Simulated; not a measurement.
# GaHI₂: single points with varied inputs

How do the results and run time of GaHI₂ respond when the settings are drawn wide?

Method: the settings change from run to run; program: unnamed code, Gaussian basis.

1 further run of the same task is left out (for a known fault of the program).

## 1. The relaxed structure

An earlier PBE0-D4 in a triple-zeta def2 set relaxation fixed the geometry. I takes a core potential in def2 sets; no spin-orbit term is included.

SMILES `[I][GaH][I]`, 4 atoms, charge 0, spin multiplicity 1.

Atoms are counted from 1 here; the program's logs count them from 0.

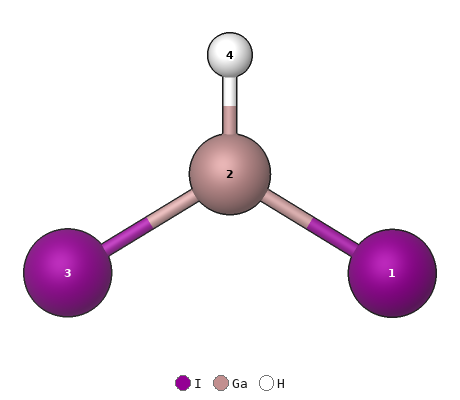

The geometry (iodine purple, gallium pink, hydrogen white); atoms are numbered from 1 in the order of the file.

## 2. r2SCAN50/def2-mTZVP

Options: charge -1, multiplicity 2, a grid of angular degree 47, D4 dispersion.

The input, in.yaml:

```yaml
crystal:
  periodic: [false, false, false]
  atoms:
    - {symbol: I, position_ang: [-2.246985, 0.003747, -0.650126]}
    - {symbol: Ga, position_ang: [0.147661, 0.198886, -0.055232]}
    - {symbol: I, position_ang: [1.199065, -1.754204, 1.043076]}
    - {symbol: H, position_ang: [0.955660, 1.491271, -0.358117]}
basis:
  gaussian: {orbitals: def2-mTZVP, final_grid: {core_spheres: 20, valence_spheres: 16, degree: 47}}
total_charge: -1
magnetization: {spin_polarized: true, initial_magnetization: 1}
hamiltonian: {xc: {name: r2SCAN50}, dispersion: d4}
```

Command:

```
dft run in.yaml --threads 2 --pin off --events-out ev --progress --plain --max-ram 4352MiB
```

What it wrote:

```text
Functional definition: r2SCAN50
  name "r2SCAN50"
  cite "Bursch, Neugebauer, Ehlert & Grimme, J. Chem. Phys. 156, 134105 (2022) doi:10.1063/5.0086040"
  cite "Furness, Kaplan, Ning, Perdew & Sun, J. Phys. Chem. Lett. 11, 8208 (2020) doi:10.1021/acs.jpclett.0c02405"
  cite "Furness, Kaplan, Ning, Perdew & Sun, J. Phys. Chem. Lett. 11, 9248 (2020) doi:10.1021/acs.jpclett.0c03077"
  parent r2scan
  parameter a = 0.5
  parameter k0 = 0.174
  parameter k1 = 0.065
  parameter a1 = 4.9479
  exchange = (1 - a)*r2scan_x(k0 = k0, k1 = k1, a1 = a1) + a*exact_x
  correlation = r2scan_c
1034 factors; integrals over basis functions are off by at most 5.7e-4 eV
mean field evaluation 1: about -68595.7275 eV, gradient 1.2e1 eV
mean field evaluation 2: about -68595.9522 eV, gradient 1.2e1 eV
mean field evaluation 4: about -68596.3823 eV, gradient 5.1e-1 eV
mean field evaluation 8: about -68596.4031 eV, gradient 6.7e-2 eV
mean field evaluation 16: about -68596.4032 eV, gradient 2.3e-3 eV
mean field evaluation 32: about -68596.3930 eV, gradient 7.0e-1 eV
mean field -68597.06355856 eV, -2520.8955890174 hartree, gradient 1.5e-5 eV, S^2 0.760792; 3 other end points of the search recorded, 0 dependent functions left out
reference -68597.06356617 eV, -2520.8955892970 hartree; 42, 41 occupied and 69, 70 virtual orbitals, 1034 factors
Total energy: -68597.11336676 eV, -2520.8974194350 hartree
```

It took 32 s on 2 threads of Arm Neoverse V2, shared host; peak memory 0.46 GiB.

⟨S²⟩ 0.761.

## 3. PBE0/def2-TZVP

The input, in.yaml:

```yaml
crystal:
  periodic: [false, false, false]
  atoms:
    - {symbol: I, position_ang: [-2.246985, 0.003747, -0.650126]}
    - {symbol: Ga, position_ang: [0.147661, 0.198886, -0.055232]}
    - {symbol: I, position_ang: [1.199065, -1.754204, 1.043076]}
    - {symbol: H, position_ang: [0.955660, 1.491271, -0.358117]}
basis:
  gaussian: {orbitals: def2-TZVP}
hamiltonian: {xc: {name: PBE0}}
output: {forces: true}
```

Launched as before.

What it wrote (excerpt; [...] marks lines left out):

```text
Functional definition: PBE0
  name "PBE0"
  cite "Adamo & Barone, J. Chem. Phys. 110, 6158 (1999) doi:10.1063/1.478522"
  cite "Perdew, Burke & Ernzerhof, Phys. Rev. Lett. 77, 3865 (1996) doi:10.1103/PhysRevLett.77.3865"
  parent pbe
[...]
1293 factors; their error is unknown
[...]
mean field -68593.09867961 eV, -2520.7498824035 hartree, gradient 1.6e-5 eV, S^2 0.000000; 0 other end points of the search recorded, 0 dependent functions left out
[...]
reference -68593.09870462 eV, -2520.7498833227 hartree; 41, 41 occupied and 113, 113 virtual orbitals, 1293 factors
Total energy: -68593.09870462 eV, -2520.7498833227 hartree
Atom 0 at    -2.246985     0.003747    -0.650126 Å, force    -0.020100     0.006127    -0.008182 eV/Å
Atom 1 at     0.147661     0.198886    -0.055232 Å, force     0.000240     0.000555    -0.000160 eV/Å
Atom 2 at     1.199065    -1.754204     1.043076 Å, force     0.016224    -0.012298     0.009623 eV/Å
Atom 3 at     0.955660     1.491271    -0.358117 Å, force     0.003636     0.005616    -0.001281 eV/Å
Dipole moment:     0.102487     0.163838    -0.038382 e Å
```

It took 4.8 s on 2 threads of Arm Neoverse V2, shared host; peak memory 0.43 GiB.

Largest force 0.023 eV/Å, dipole 0.95 D.

## 4. HF/x2c-TZVPPall

Options: a point charge of -1.00 e beside it, high accuracy.

in.yaml: that of step 3 with these lines changed.

```diff
@@ -8,4 +8,4 @@
 basis:
-  gaussian: {orbitals: def2-TZVP}
-hamiltonian: {xc: {name: PBE0}}
-output: {forces: true}
+  gaussian: {orbitals: x2c-TZVPPall, point_charges: [{charge: -1.00, position_ang: [4.231, -0.442, 0.878]}]}
+hamiltonian: {xc: {name: HF}}
+accuracy: high
```

The command is unchanged.

What it wrote:

```text
Functional definition: HF
  name "HF"
  cite "Fock, Z. Phys. 61, 126 (1930) doi:10.1007/BF01340294"
  parent pbe
  exchange = exact_x
  correlation = 0
2959 factors; integrals over basis functions are off by at most 5.0e-9 eV
mean field evaluation 1: about -439969.7095 eV, gradient 1.7e1 eV
mean field evaluation 2: about -439969.8333 eV, gradient 1.8e1 eV
mean field evaluation 4: about -439970.9226 eV, gradient 2.2e0 eV
mean field evaluation 8: about -439970.9508 eV, gradient 3.5e-1 eV
mean field evaluation 16: about -439970.9511 eV, gradient 2.2e-8 eV
mean field -439970.95110207 eV, -16168.6342299793 hartree, gradient 9.2e-8 eV, S^2 0.000000; 0 other end points of the search recorded, 0 dependent functions left out
reference -439970.95110207 eV, -16168.6342299793 hartree; 69, 69 occupied and 113, 113 virtual orbitals, 2959 factors
Total energy: -439970.95110207 eV, -16168.6342299793 hartree
Relativity: scalar
```

Wall time 14 s (2 threads of Arm Neoverse V2, shared host); peak memory 1 GiB.

## 5. r2SCAN50/def2-SVPD

Set apart from the defaults: D4 dispersion, the search for lower states set to full.

in.yaml: that of step 4 with these lines changed.

```diff
@@ -8,4 +8,4 @@
 basis:
-  gaussian: {orbitals: x2c-TZVPPall, point_charges: [{charge: -1.00, position_ang: [4.231, -0.442, 0.878]}]}
-hamiltonian: {xc: {name: HF}}
-accuracy: high
+  gaussian: {orbitals: def2-SVPD}
+hamiltonian: {xc: {name: r2SCAN50}, dispersion: d4}
+scf: {lower_state_search: full}
```

Same command.

What it wrote (excerpt; [...] marks lines left out):

```text
Functional definition: r2SCAN50
  name "r2SCAN50"
  cite "Bursch, Neugebauer, Ehlert & Grimme, J. Chem. Phys. 156, 134105 (2022) doi:10.1063/5.0086040"
  cite "Furness, Kaplan, Ning, Perdew & Sun, J. Phys. Chem. Lett. 11, 8208 (2020) doi:10.1021/acs.jpclett.0c02405"
  cite "Furness, Kaplan, Ning, Perdew & Sun, J. Phys. Chem. Lett. 11, 9248 (2020) doi:10.1021/acs.jpclett.0c03077"
  parent r2scan
[...]
1327 factors; integrals over basis functions are off by at most 1.1e-3 eV
[...]
mean field -68594.23220427 eV, -2520.7915386662 hartree, gradient 2.9e-5 eV, S^2 0.000000; 0 other end points of the search recorded, 0 dependent functions left out
reference -68594.23222074 eV, -2520.7915392715 hartree; 41, 41 occupied and 75, 75 virtual orbitals, 1327 factors
Total energy: -68594.27788247 eV, -2520.7932173092 hartree
```

Wall time 7 s (2 threads of Arm Neoverse V2, shared host); peak memory 0.33 GiB.

## 6. wB97X/def2-SVPD

This run has atoms shaken by 0.08 Å.

The input, in.yaml:

```yaml
crystal:
  periodic: [false, false, false]
  atoms:
    - {symbol: I, position_ang: [-2.333060, 0.021789, -0.763472]}
    - {symbol: Ga, position_ang: [0.086131, 0.171779, -0.088296]}
    - {symbol: I, position_ang: [1.287267, -1.874095, 1.097214]}
    - {symbol: H, position_ang: [1.079898, 1.334201, -0.322777]}
basis:
  gaussian: {orbitals: def2-SVPD}
hamiltonian: {xc: {name: wB97X}}
```

The command is unchanged.

What it wrote (excerpt; [...] marks lines left out):

```text
Functional definition: wB97X
  name "wB97X"
  cite "Chai & Head-Gordon, J. Chem. Phys. 128, 084106 (2008) doi:10.1063/1.2834918"
  cite "Becke, J. Chem. Phys. 107, 8554 (1997) doi:10.1063/1.475007"
[...]
  # The coefficients of nought are those of the uniform gas.
[...]
      + exact_x_lr(omega)
[...]
      + integral(e_c_pw_opposite_spin*poly(b97_u_opposite, 1, cos1, cos2, cos3, cos4))
1327 factors; integrals over basis functions are off by at most 8.0e-4 eV
414 factors; integrals over basis functions are off by at most 3.5e-5 eV
[...]
mean field -68595.65812023 eV, -2520.8439401113 hartree, gradient 2.2e-5 eV, S^2 0.000000; 0 other end points of the search recorded, 0 dependent functions left out
reference -68595.65806506 eV, -2520.8439380838 hartree; 41, 41 occupied and 75, 75 virtual orbitals, 1327 factors
Total energy: -68595.65806506 eV, -2520.8439380838 hartree
```

It took 8.5 s on 2 threads of Arm Neoverse V2, shared host; peak memory 0.42 GiB.

## 7. BLYP/def2-TZVP

Options: a grid of angular degree 11, high accuracy.

The input, in.yaml:

```yaml
crystal:
  periodic: [false, false, false]
  atoms:
    - {symbol: I, position_ang: [-2.246985, 0.003747, -0.650126]}
    - {symbol: Ga, position_ang: [0.147661, 0.198886, -0.055232]}
    - {symbol: I, position_ang: [1.199065, -1.754204, 1.043076]}
    - {symbol: H, position_ang: [0.955660, 1.491271, -0.358117]}
basis:
  gaussian: {orbitals: def2-TZVP, final_grid: {core_spheres: 5, valence_spheres: 4, degree: 11}}
hamiltonian: {xc: {name: BLYP}}
accuracy: high
```

The command is unchanged.

What it wrote:

```text
Functional definition: BLYP
  name "BLYP"
  cite "Becke, Phys. Rev. A 38, 3098 (1988) doi:10.1103/PhysRevA.38.3098"
  cite "Lee, Yang & Parr, Phys. Rev. B 37, 785 (1988) doi:10.1103/PhysRevB.37.785"
  parameter beta = 0.0042
  parameter a = 0.04918
  parameter b = 0.132
  parameter c = 0.2533
  parameter d = 0.349
  exchange = b88_x(beta = beta)
  correlation = lyp_c(a = a, b = b, c = c, d = d)
2622 factors; integrals over basis functions are off by at most 5.9e-9 eV
mean field evaluation 1: about -68596.4998 eV, gradient 3.6e1 eV
mean field evaluation 2: about -68595.0039 eV, gradient 5.8e1 eV
mean field evaluation 4: about -68597.9939 eV, gradient 3.0e0 eV
mean field evaluation 8: about -68597.9947 eV, gradient 1.0e-1 eV
mean field evaluation 16: about -68597.9947 eV, gradient 7.8e-5 eV
mean field -68597.99474840 eV, -2520.9298096130 hartree, gradient 7.5e-8 eV, S^2 0.000000; 0 other end points of the search recorded, 0 dependent functions left out
reference -68597.99479781 eV, -2520.9298114287 hartree; 41, 41 occupied and 113, 113 virtual orbitals, 2622 factors
Total energy: -68597.99479781 eV, -2520.9298114287 hartree
```

It took 4.5 s on 2 threads of Arm Neoverse V2, shared host; peak memory 0.45 GiB.

## 8. wB97X/def2-SVPD

Set apart from the defaults: charge +1, multiplicity 2, finite nuclei.

in.yaml: that of step 7 with these lines changed.

```diff
@@ -8,4 +8,5 @@
 basis:
-  gaussian: {orbitals: def2-TZVP, final_grid: {core_spheres: 5, valence_spheres: 4, degree: 11}}
-hamiltonian: {xc: {name: BLYP}}
-accuracy: high
+  gaussian: {orbitals: def2-SVPD, nuclear_model: gaussian}
+total_charge: 1
+magnetization: {spin_polarized: true, initial_magnetization: 1}
+hamiltonian: {xc: {name: wB97X}}
```

Same command.

What it wrote (excerpt; [...] marks lines left out):

```text
Functional definition: wB97X
  name "wB97X"
  cite "Chai & Head-Gordon, J. Chem. Phys. 128, 084106 (2008) doi:10.1063/1.2834918"
  cite "Becke, J. Chem. Phys. 107, 8554 (1997) doi:10.1063/1.475007"
[...]
  # The coefficients of nought are those of the uniform gas.
[...]
      + exact_x_lr(omega)
[...]
      + integral(e_c_pw_opposite_spin*poly(b97_u_opposite, 1, cos1, cos2, cos3, cos4))
1327 factors; integrals over basis functions are off by at most 1.1e-3 eV
413 factors; integrals over basis functions are off by at most 3.4e-5 eV
[...]
mean field -68585.80490676 eV, -2520.4818411951 hartree, gradient 4.4e-6 eV, S^2 0.769953; 4 other end points of the search recorded, 0 dependent functions left out
reference -68585.80485814 eV, -2520.4818394084 hartree; 41, 40 occupied and 75, 76 virtual orbitals, 1327 factors
Total energy: -68585.80485814 eV, -2520.4818394084 hartree
```

It took 70 s on 2 threads of Arm Neoverse V2, shared host; peak memory 0.75 GiB.

⟨S²⟩ 0.770.

## 9. B3LYP5/ANO-RCC-VTZP

This run has finite nuclei, high accuracy.

in.yaml: that of step 8 with these lines changed.

```diff
@@ -8,5 +8,4 @@
 basis:
-  gaussian: {orbitals: def2-SVPD, nuclear_model: gaussian}
-total_charge: 1
-magnetization: {spin_polarized: true, initial_magnetization: 1}
-hamiltonian: {xc: {name: wB97X}}
+  gaussian: {orbitals: ANO-RCC-VTZP, nuclear_model: gaussian}
+hamiltonian: {xc: {name: B3LYP5}}
+accuracy: high
```

The command is unchanged.

What it wrote (excerpt; [...] marks lines left out):

```text
Functional definition: B3LYP5
  name "B3LYP5"
  cite "Stephens, Devlin, Chabalowski & Frisch, J. Phys. Chem. 98, 11623 (1994) doi:10.1021/j100096a001"
  cite "Becke, Phys. Rev. A 38, 3098 (1988) doi:10.1103/PhysRevA.38.3098"
  cite "Lee, Yang & Parr, Phys. Rev. B 37, 785 (1988) doi:10.1103/PhysRevB.37.785"
  cite "Vosko, Wilk & Nusair, Can. J. Phys. 58, 1200 (1980) doi:10.1139/p80-159"
[...]
3266 factors; integrals over basis functions are off by at most 5.4e-9 eV
[...]
mean field -440144.73327820 eV, -16175.0206071583 hartree, gradient 4.0e-8 eV, S^2 0.000000; 0 other end points of the search recorded, 0 dependent functions left out
reference -440144.73331350 eV, -16175.0206084555 hartree; 69, 69 occupied and 124, 124 virtual orbitals, 3266 factors
Total energy: -440144.73331350 eV, -16175.0206084555 hartree
Relativity: scalar
```

Wall time 2.5 min (2 threads of Arm Neoverse V2, shared host); peak memory 1.4 GiB.

## 10. All runs side by side

```tsv
level	charge	multiplicity	geometry	functions	energy (eV)	time
r2SCAN50/def2-mTZVP	-1	2	relaxed	111	-68597.113	32 s
PBE0/def2-TZVP	0	1	relaxed	154	-68593.099	4.8 s
HF/x2c-TZVPPall	0	1	relaxed, point charge	182	-439970.951	14 s
r2SCAN50/def2-SVPD	0	1	relaxed	116	-68594.278	7 s
wB97X/def2-SVPD	0	1	shaken	116	-68595.658	8.5 s
BLYP/def2-TZVP	0	1	relaxed	154	-68597.995	4.5 s
wB97X/def2-SVPD	1	2	relaxed	116	-68585.805	70 s
B3LYP5/ANO-RCC-VTZP	0	1	relaxed	193	-440144.733	2.5 min
```

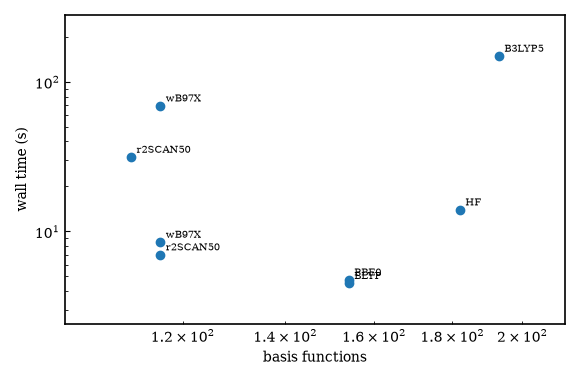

Wall time against the number of basis functions (shared host).

## 11. What came out

```
                                         quantity                         value
                                             runs                             8
                                         quickest         BLYP/def2-TZVP, 4.5 s
                                          slowest  B3LYP5/ANO-RCC-VTZP, 2.5 min
spread of total energies, same state and geometry                   371551.6 eV
```

In words: B3LYP5/ANO-RCC-VTZP took 33 times as long as BLYP/def2-TZVP. The jobs differ in tasks and options as well as level. Total energies at one charge and spin differ by 371552 eV between levels, so only differences within one level mean anything. Some of these runs are scalar-relativistic and others not, which shifts the totals of all-electron atoms past neon by eV; core potentials, where a basis has them, take the core out of the total altogether. At the PBE0-D4/def2-TZVP geometry and in the same state, runs without warnings or point charges leave forces up to 0.02 eV/Å (PBE0/def2-TZVP).
